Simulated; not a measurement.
## TaN (P-6m2): energy less the reference against strain, fitted and tested on a withheld row

System: TaN (P-6m2), 1 N and 1 Ta in the cell. From the study “TaN (P-6m2) under biaxial strain in the (0001) plane, that of a and b”.

Method: DFT LDA, scalar-relativistic, plane waves, PAW; PAW set soft_1. Settings shared by all rows: cutoff 420 eV. Spin-orbit coupling is left out, which can matter for the heavy elements here. The PAW files were made for PBE; the program adapts parts of them to the functional of the run, but their partial waves stay those of PBE, an approximation that was not tested in this session. Only the zone centre was solved, so an instability at another wavevector cannot show here.

Stress is positive in compression; energies are extrapolated to zero smearing, and E0 is that at rest; the edges not held and the atoms are relaxed in each cell; all runs use 18×18×16 k points and Methfessel-Paxton smearing of 0.2 eV.

The table, with one value held back:

```tsv
strain (%)	energy less the reference (meV/atom)
-4	98.08
-3	53.99
-2	23.49
-1	5.75
0	0.00
1	5.48
2	21.48
3	?
4	82.18
```

Q: Choose a law, fit it, and give the withheld energy less the reference (strain = 3 %).

**Law.** Counted from rest, the energy starts with the square of the strain, and a cubic term holds the first anharmonic part. In symbols, E = c2 x² + c3 x³, x in %, with energy less the reference in meV/atom.

**Fit.** Least squares on 7 rows gives c2 = 5.6316 and c3 = -0.1241.

```tsv
strain (%)	computed	fit	computed − fit
-4	98.08	98.048	0.032
-3	53.99	54.035	-0.045
-2	23.49	23.519	-0.029
-1	5.75	5.756	-0.006
1	5.48	5.507	-0.027
2	21.48	21.534	-0.054
4	82.18	82.163	0.017
```

The cubic term is negative, so stretching costs less than compression of the same size.

**Prediction.** At strain = 3 % the law predicts 47.334 meV/atom. The computed value is 47.27 meV/atom, 0.064 below the prediction. The row lies between fitted rows, so this is an interpolation. The miss is 1.9 times the rms residual of the fit, 0.033.

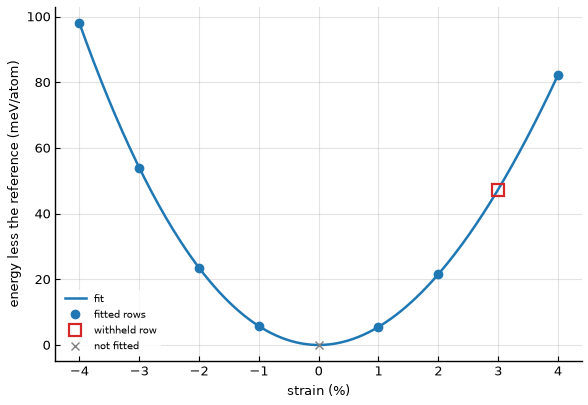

The rows, the fitted law and the withheld row.

Measured cost of this study's runs, whether or not they are used above (LDA, TaN, 2 atoms, cutoff 420 eV), all on 4 threads of Arm Neoverse V2, shared host:

| run | k-mesh | runs | wall time |
| --- | --- | --- | --- |
| cell relaxation | 9×9×8 | 1 | 2.5 s |
| cell relaxation | 18×18×14 | 1 | 7.4 s |
| cell relaxation | 18×18×16 | 9 | 7.8 to 13 s each |
| DFPT phonons | 18×18×16 | 9 | 19 to 22 s each |

[Logs are printed without paths, hosts, clocks, repeated set-up lines and the standing remarks that a program may print on its own settings, such as how far it seeks lower states.]

[Hosts, paths, dates, database ids (printed as entryN), source tags and the programs' standing remarks are cut or masked in the printed files.]
